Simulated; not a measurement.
Single-point calculation of Al$_{9}$Ga$_{7}$N$_{16}$

- system: Al$_{9}$Ga$_{7}$N$_{16}$ (defect cell, 32 atoms in the cell)
- method: DFT, PBE, plane waves, PAW, no spin polarisation

The structure derives from a Materials Project entry.

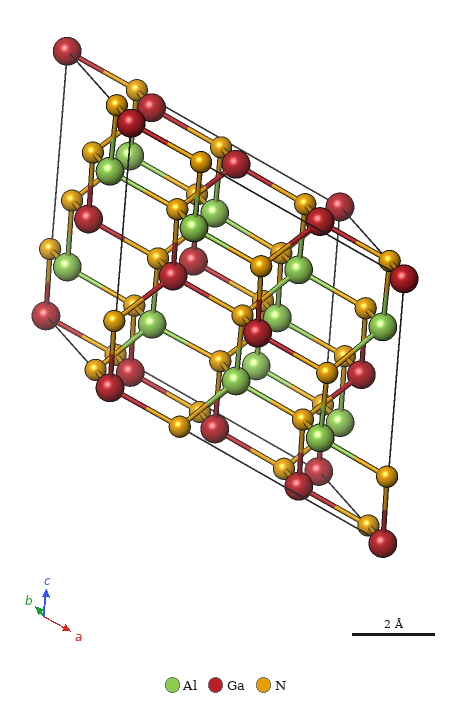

*The structure as given in the input (ball-and-stick view of the cell of the calculation, seen slightly off an axis).*

Near neighbours in the crystal (not all of them lie inside the picture): Al has 4 N at 1.91 to 1.92 Å; Ga has 4 N at 1.97 to 1.98 Å; N has 3 Al at 1.91 to 1.92 Å and 1 Ga at 1.98 Å; N has 2 Al at 1.91 Å and 2 Ga at 1.97 Å.

Input
```yaml
crystal:
  lattice:
    - [-6.3365469572, 0.0, -4.4631407452]
    - [6.3365469572, 0.0, -4.4631407452]
    - [0.0, -6.3365469572, 4.4631407452]
  atoms:
    - { symbol: Al, position: [0.999324074, 0.7500598488, 0.2508395882] }
    - { symbol: Al, position: [0.2484844857, -0.0007797394, 0.7491604118] }
    - { symbol: Al, position: [0.2515155143, 0.500675926, 0.2507357749] }
    - { symbol: Al, position: [0.7500598488, -0.000675926, 0.2508395882] }
    - { symbol: Al, position: [0.9992202606, 0.2484844857, 0.7491604118] }
    - { symbol: Al, position: [0.5007797394, 0.7499401512, 0.7492642251] }
    - { symbol: Al, position: [0.500675926, 0.2515155143, 0.2507357749] }
    - { symbol: Al, position: [0.7499401512, 0.5007797394, 0.7492642251] }
    - { symbol: Al, position: [0.75, 0.75, 0.5] }
    - { symbol: Ga, position: [-0.0008693589, -0.0008693589, -0.0016756438] }
    - { symbol: Ga, position: [-0.0008062849, 0.5008693589, 0.5] }
    - { symbol: Ga, position: [0.5008693589, -0.0008062849, 0.5] }
    - { symbol: Ga, position: [0.75, 0.25, 0.0] }
    - { symbol: Ga, position: [0.25, 0.75, 0.0] }
    - { symbol: Ga, position: [0.25, 0.25, 0.5] }
    - { symbol: Ga, position: [0.5008062849, 0.5008062849, 0.0016756438] }
    - { symbol: "N", position: [-0.0011533974, 0.7561239046, 0.5] }
    - { symbol: "N", position: [0.2563795912, 0.0066265278, 0.0005021373] }
    - { symbol: "N", position: [0.2551137553, 0.5060191816, 0.5] }
    - { symbol: "N", position: [0.7561239046, -0.0011533974, 0.5] }
    - { symbol: "N", position: [0.0066265278, 0.2563795912, 0.0005021373] }
    - { symbol: "N", position: [0.5061243906, 0.755877454, -0.0005021373] }
    - { symbol: "N", position: [0.5060191816, 0.2551137553, 0.5] }
    - { symbol: "N", position: [0.755877454, 0.5061243906, -0.0005021373] }
    - { symbol: "N", position: [0.9939808184, 0.9939808184, 0.2490945737] }
    - { symbol: "N", position: [0.2448862447, 0.2448862447, 0.7509054263] }
    - { symbol: "N", position: [0.2436204088, 0.744122546, 0.2502469366] }
    - { symbol: "N", position: [0.744122546, 0.2436204088, 0.2502469366] }
    - { symbol: "N", position: [0.9938756094, 0.4933734722, 0.7497530634] }
    - { symbol: "N", position: [0.4933734722, 0.9938756094, 0.7497530634] }
    - { symbol: "N", position: [0.5011533974, 0.5011533974, 0.2572773021] }
    - { symbol: "N", position: [0.7438760954, 0.7438760954, 0.7427226979] }
  host:
    lattice:
      - [3.1682734786, 0.0, 0.0]
      - [0.0, 3.1682734786, 0.0]
      - [0.0, 0.0, 4.4631407452]
    atoms:
      - { symbol: Al, position: [0.5, 0.5, 0.5] }
      - { symbol: Ga, position: [0.0, 0.0, 0.0] }
      - { symbol: "N", position: [0.5, 0.0, 0.7382749166] }
      - { symbol: "N", position: [0.0, 0.5, 0.2617250834] }
basis:
  ecutwfc: 420
  xc_grid: 2
kpoints:
  mp_grid: { grid: [2, 2, 2], shift: [0.5, 0.5, 0.5] }
hamiltonian:
  xc: pbe
scf:
  occupations: { method: fermi_dirac, width: 0.15 }
  algorithm: direct_min
output:
  forces: true
  eigenvalues: true
```

Machine: 4 threads of an Arm (aarch64) CPU, shared host.

Launch command:
```bash
dft run input.yaml --threads 4 --pin off --max-ram 6144MiB --backend cpu --events-out ev --progress --plain --runs-dir out
```

What the program printed
```
band count auto-derived: 133 (N_el = 198.0; filled up to band 99; 131 by the electrons, moments and atoms)
Engine: dft, aarch64-unknown-linux-gnu
Pseudopotentials: kind: paw
Pseudopotential: Al, paw, valence charge 3, recommended cutoff 420 eV (normal), Al.paw
Pseudopotential: Ga, paw, valence charge 13, recommended cutoff 420 eV (normal), Ga.paw
Pseudopotential: N, paw, valence charge 5, recommended cutoff 420 eV (normal), N.paw
Functional definition: PBE
  parameter kappa = 0.804
  parameter beta = 0.06672455060314922
  exchange = pbe_x(kappa = kappa, mu = beta*pi^2/3)
  correlation = pbe_c(beta = beta)
Crystal: 32 atoms, lattice volume = 358.407 Å³
Basis set: ecut = 420 eV, 6979 PW (Γ), exchange–correlation on 108×108×108 points (8 copies of the dense FFT grid, shifted against one another)
Bands: 133, of which v1, the nominal top of the filled ones, is band 99 counted from 1 (98 counted from 0)
Symmetry: 8 space group operations
Space group: I-42m (ITA 121), of the structure as read, at distance tolerance 7.1e-5 Å
k-points: 3 of 8 (time reversal used)
Non-local potential: Al, projectors of the file, l = 0: 2, l = 1: 2, l = 2: 1
Non-local potential: Ga, projectors of the file, l = 0: 2, l = 1: 2, l = 2: 3, l = 3: 1
Non-local potential: N, projectors of the file, l = 0: 2, l = 1: 2, l = 2: 1
PAW form: soft (Blöchl's): semilocal exchange-correlation on the pseudo side does not see the compensation charge
PAW one-centre angular grid: Al, 110 points (default); XC on 64 Gauss nodes
PAW one-centre angular grid: Ga, 590 points (default); XC on 64 Gauss nodes
PAW one-centre angular grid: N, 110 points (default); XC on 64 Gauss nodes
Initial density: superposition of atomic densities (neutral atoms: chi_scale 0, normalization atom), corrected by the library's trained network
Initial wavefunctions: pseudopotential atomic-orbital guess
Functional: x = pbe(κ = 0.804, μ = 0.2195149727645171), c = pbe(β = 0.06672455060314922)
SCF iter   1: F=—  HF=-37493.189872 eV  |F-HF|=—  |Δ(HF+E_count)|=         —  Δρ=1.12e-3  dr2=4.45e-3  ethr=1.77e-3  ⟨swp⟩=17.3  Hψ=2097  notcnv=0
preconditioner: auto → Resta (q_TF=auto, 2.471 Å⁻¹)  ε∞=4.2  [insulator: Δε(μ)=4.186 eV  Ē_g=15.427 eV  σ=0.150 eV  W_gap=1.00  n_scr=86 (ndim 8)  ℏωp=27.6 eV  f_vac=0.000  D(μ)=0.00/eV (n_scr^D=0)  ε∞_Penn≈4.2]
SCF iter   2: F=—  HF=-37493.196484 eV  |F-HF|=—  |Δ(HF+E_count)|=   6.61e-3  Δρ=6.58e-4  dr2=1.67e-3  ethr=2.25e-6  ⟨swp⟩=7.7  Hψ=1267  notcnv=0  defer=1
SCF iter   3: F=—  HF=-37493.196006 eV  |F-HF|=—  |Δ(HF+E_count)|=   4.78e-4  Δρ=2.45e-4  dr2=3.17e-4  ethr=8.44e-7  ⟨swp⟩=3.3  Hψ=842  notcnv=0
iter 4 solved again at ethr=7.92e-9 eV; its pass at ethr=1.60e-7 eV (dr2=1.57e-5 eV) is discarded
SCF iter   4: F=—  HF=-37493.195909 eV  |F-HF|=—  |Δ(HF+E_count)|=   9.68e-5  Δρ=5.63e-5  dr2=1.97e-5  ethr=7.92e-9  ⟨swp⟩=4.0  Hψ=1589  notcnv=0
eigensolver tolerance schedule calibrated: the retry pair's looser diagonalisation under-reported the residual by θ = 0.21 (0.16/decade); ethr = c·dr2/N_el runs at the constant in force after the calibration composes with the one it found (an armed cap, an earlier calibration), c = 4.1e-2
SCF iter   5: F=—  HF=-37493.195903 eV  |F-HF|=—  |Δ(HF+E_count)|=   5.83e-6  Δρ=1.44e-5  dr2=1.04e-6  ethr=4.04e-9  ⟨swp⟩=3.0  Hψ=832  notcnv=0
SCF iter   6: F=—  HF=-37493.195903 eV  |F-HF|=—  |Δ(HF+E_count)|=   3.68e-7  Δρ=3.03e-6  dr2=3.95e-8  ethr=2.13e-10  ⟨swp⟩=3.0  Hψ=939  notcnv=0
SCF iter   7: F=-37493.195903 eV  HF=-37493.195903 eV  |F-HF|=1.27e-9  |Δ(HF+E_count)|=   1.11e-8  Δρ=5.51e-7  dr2=1.38e-9  ethr=8.09e-12  ⟨swp⟩=3.7  Hψ=853  notcnv=0
SCF 1 converged in 7 iterations: F = -37493.195903 eV  dr2 = 1.38e-9
  Residual-converged pass: ⟨swp⟩=2.0  Hψ=696  notcnv=0  max |occ|·‖R‖ = 4.2e-6 eV (tolerance 6.7e-6 eV)  dr2=1.68e-9  dr2_onsite=1.25e-10  max |Δocc| = 5.3e-12
  greatest PAW one-centre occupation: 0.995 electrons in one spin orbital (limit 2), on the Ga atom at site 14 (counted from 0), in its partial waves of l = 2
SCF converged after 7 iterations
Stability not checked: this state was not tested for a lower state beside it, because a direct minimisation reached the state, and no test of it is asked (direct_minimisation; see scf.lower_state_search)
Free energy (F): -37493.195903 eV
Harris-Foulkes:  -37493.195903 eV  (|F-HF|=1.27e-9)
Internal energy: -37493.195892 eV  (E = F + TS)
E sigma→0 (E₀):  -37493.195898 eV
Entropy (-TS):   -0.000011 eV (-0.000 meV/atom)
Fermi energy:    9.741337 eV
--- Per-component energies (eV) ---
  E_band       = -35.030299
  E_kinetic    = 3143.927385
  E_local      = -18313.999775  (includes V_loc(G=0)·N_el)
  E_nonlocal   = 3816.867225
  E_hartree    = 8245.092346
  E_xc         = -1811.444642
  E_vxc        = -1901.892576  (∫ρ·V_xc dr)
  E_paw        = -20197.292658  (= ΣΔE_a)
  E_vpaw       = -3270.116389  (= ΣTr[D̂ρ^β])
  E_aug_tail   = 0.001253  (compensation charges beyond the density's cutoff)
  E_ewald      = -12376.347029
  E_smearing   = -0.000011  (= −TS)
  E_closure    = 0.000000  (closes the sum)
  Σ components = -37493.195903   (vs F -37493.195903, Δ=0.00e0)
--- Forces (eV/Å), atoms counted from 1 ---
  atom   1  Al     0.00089483     0.00275822    -0.00497092
  atom   2  Al     0.00089483    -0.00275822    -0.00497092
  atom   3  Al     0.00275822    -0.00089483     0.00497092
  atom   4  Al    -0.00089483     0.00275822    -0.00497092
  atom   5  Al    -0.00089483    -0.00275822    -0.00497092
  atom   6  Al     0.00275822     0.00089483     0.00497092
  atom   7  Al    -0.00275822    -0.00089483     0.00497092
  atom   8  Al    -0.00275822     0.00089483     0.00497092
  atom   9  Al    -0.00000000     0.00000000    -0.00000000
  atom  10  Ga     0.00000000    -0.00148386    -0.00114625
  atom  11  Ga    -0.00148386     0.00000000     0.00114625
  atom  12  Ga     0.00148386     0.00000000     0.00114625
  atom  13  Ga    -0.00000000     0.00000000     0.00000000
  atom  14  Ga    -0.00000000    -0.00000000    -0.00000000
  atom  15  Ga     0.00000000     0.00000000     0.00000000
  atom  16  Ga     0.00000000     0.00148386    -0.00114625
  atom  17  N     -0.00304929     0.00000000     0.00334261
  atom  18  N      0.00189353     0.00965033     0.00326237
  atom  19  N     -0.00349600     0.00000000    -0.00807855
  atom  20  N      0.00304929     0.00000000     0.00334261
  atom  21  N     -0.00189353     0.00965033     0.00326237
  atom  22  N     -0.00189353    -0.00965033     0.00326237
  atom  23  N      0.00349600     0.00000000    -0.00807855
  atom  24  N      0.00189353    -0.00965033     0.00326237
  atom  25  N      0.00000000    -0.00349600     0.00807855
  atom  26  N      0.00000000     0.00349600     0.00807855
  atom  27  N     -0.00965033    -0.00189353    -0.00326237
  atom  28  N      0.00965033    -0.00189353    -0.00326237
  atom  29  N      0.00965033     0.00189353    -0.00326237
  atom  30  N     -0.00965033     0.00189353    -0.00326237
  atom  31  N      0.00000000     0.00304929    -0.00334261
  atom  32  N      0.00000000    -0.00304929    -0.00334261
  max |Σ_I F_I| component: 3.90e-18 eV/Å
--- Band table (eV) ---
  k-point 0: bands = ["-6.7494", "-6.7494", "-6.7372", "-6.7286", "-6.2398", "-6.2382", "-6.1829", "-6.1829", "-6.1318", "-6.1318", "-6.1303", "-6.1187", "-6.0759", "-5.8348", "-5.8348", "-5.7940", "-5.1361", "-5.1352", "-5.1126", "-5.1126", "-5.0980", "-5.0946", "-5.0946", "-5.0921", "-5.0886", "-5.0886", "-5.0874", "-5.0569", "-5.0429", "-5.0180", "-5.0153", "-5.0153", "-5.0047", "-5.0047", "-5.0025", "-4.9951", "-4.9940", "-4.9940", "-4.9856", "-4.3798", "-4.3150", "-4.3150", "-4.0893", "-4.0573", "-4.0477", "-4.0477", "-4.0088", "-3.9478", "-3.9478", "-3.8675", "-3.8652", "2.2725", "2.2751", "2.2751", "2.3914", "2.5422", "2.5718", "2.5718", "2.9400", "2.9651", "2.9687", "2.9687", "3.0216", "4.3092", "4.3147", "4.3147", "4.4484", "5.1016", "5.1016", "5.1170", "5.1302", "5.1999", "5.2495", "5.2833", "5.2833", "5.3055", "5.3074", "5.3074", "5.3185", "6.2837", "6.2837", "6.2861", "6.3076", "6.3240", "6.3240", "6.3354", "6.3535", "6.4169", "6.4508", "6.4763", "6.4763", "7.3877", "7.3877", "7.3946", "7.4806", "7.5049", "7.5049", "7.5317", "7.5366", "12.7334", "12.7594", "12.7594", "12.9057", "13.2592", "13.2592", "13.2841", "13.4796", "13.4847", "13.5044", "13.5204", "13.5204", "13.5470", "13.5593", "13.6137", "13.6137", "15.6158", "15.6158", "15.6558", "15.9420", "16.1430", "16.1768", "16.1768", "17.1168", "17.1344", "17.1344", "17.1503", "17.3068", "17.8066", "17.8066", "17.8569", "17.8605", "18.5705", "18.5949"]
  k-point 1: bands = ["-7.1213", "-6.4992", "-6.4648", "-6.4648", "-6.4439", "-6.3166", "-6.3166", "-6.1670", "-6.1547", "-6.1076", "-6.1007", "-6.1007", "-6.0992", "-5.8300", "-5.8300", "-5.7990", "-5.1434", "-5.1434", "-5.1414", "-5.1325", "-5.1325", "-5.1301", "-5.0841", "-5.0587", "-5.0499", "-5.0499", "-5.0483", "-5.0452", "-5.0403", "-5.0401", "-5.0401", "-5.0344", "-5.0336", "-5.0284", "-4.9931", "-4.9717", "-4.8668", "-4.8668", "-4.7517", "-4.7497", "-4.6180", "-4.4190", "-4.3183", "-4.1883", "-4.1883", "-3.9250", "-3.8848", "-3.8848", "-3.8038", "-3.6883", "-3.6883", "1.8552", "1.9411", "2.3425", "2.4860", "2.4860", "2.8260", "2.8260", "2.8315", "2.9807", "3.2267", "3.2849", "4.0397", "4.0397", "4.1218", "4.1597", "4.2827", "4.2976", "4.3291", "4.3291", "5.0121", "5.2202", "5.2202", "5.2582", "5.9099", "5.9099", "6.0261", "6.0347", "6.0347", "6.0892", "6.1360", "6.1752", "6.1752", "6.1857", "6.2559", "6.2559", "6.2641", "6.3094", "6.5628", "6.9055", "6.9659", "7.0331", "7.0631", "7.0631", "7.0865", "7.2670", "7.2670", "7.4930", "7.4930", "11.7189", "12.1826", "12.3996", "12.3996", "13.6538", "13.6740", "13.6878", "13.6878", "13.7580", "14.0516", "14.2403", "14.2507", "14.2507", "14.2762", "14.8271", "14.8271", "15.2325", "15.6414", "15.8693", "15.8693", "15.9025", "16.0477", "16.0477", "16.1636", "16.2167", "17.0278", "17.2214", "17.3092", "17.3092", "17.3851", "17.3922", "17.9491", "17.9771", "17.9966"]
  k-point 2: bands = ["-7.1176", "-6.6009", "-6.4648", "-6.4557", "-6.3612", "-6.3498", "-6.2198", "-6.1613", "-6.1506", "-6.1268", "-6.1204", "-6.1025", "-6.0918", "-5.8678", "-5.8332", "-5.7798", "-5.1601", "-5.1462", "-5.1383", "-5.1246", "-5.1132", "-5.1068", "-5.0915", "-5.0786", "-5.0729", "-5.0600", "-5.0599", "-5.0415", "-5.0372", "-5.0359", "-5.0354", "-5.0295", "-5.0213", "-5.0139", "-4.9952", "-4.9935", "-4.9803", "-4.8258", "-4.7369", "-4.7252", "-4.5422", "-4.4631", "-4.3678", "-4.1584", "-4.1111", "-3.9328", "-3.9202", "-3.8346", "-3.8322", "-3.7301", "-3.6827", "1.8778", "1.9725", "2.4445", "2.4534", "2.4967", "2.6490", "2.7618", "2.8275", "3.0465", "3.2170", "3.4506", "3.6481", "3.9837", "4.0523", "4.2242", "4.3966", "4.4158", "4.4357", "4.4432", "5.1044", "5.1740", "5.1850", "5.2240", "5.9577", "5.9651", "5.9661", "5.9888", "5.9941", "6.0078", "6.1414", "6.1676", "6.1879", "6.1893", "6.2206", "6.2275", "6.2543", "6.3127", "6.5950", "6.9264", "7.0184", "7.0287", "7.0519", "7.0917", "7.1807", "7.2303", "7.2827", "7.3892", "7.4903", "11.8589", "11.9316", "12.3710", "12.4513", "13.5996", "13.6268", "13.6448", "13.7268", "14.0017", "14.0017", "14.2832", "14.2966", "14.3174", "14.3684", "14.8516", "14.8842", "14.8895", "15.6918", "15.8510", "15.8655", "15.8786", "15.9054", "16.0983", "16.2887", "16.3728", "16.9485", "17.1235", "17.2438", "17.3284", "17.3878", "17.6220", "17.7272", "17.9245", "18.0216"]
```

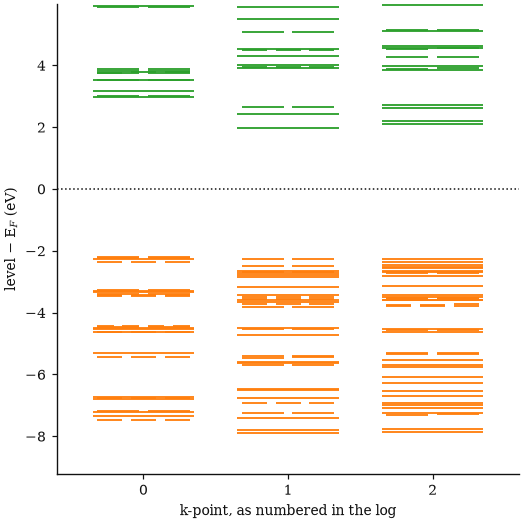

*Kohn–Sham levels near the Fermi level (dotted) at the few k-points that the log prints; levels within 0.02 eV of each other stand side by side.*

Among these points the highest filled and lowest empty levels are 4.18 eV apart, which is the gap on the mesh.

Summary

- outcome: converged
- electrons treated: 198
- free energy: −37493.1959 eV
- Fermi energy: 9.741 eV
- gap on the k-point mesh: 4.18 eV
- largest force (length of the vector): 0.010 eV/Å
- wall time: 35 s (CPU time 2.2 min)
- peak memory: 1.2 GiB

Settings chosen away from the usual ones: scf.occupations.method set to fermi_dirac (from gaussian); scf.occupations.width set to 0.15 (from 0.01); scf.algorithm set to direct_min.
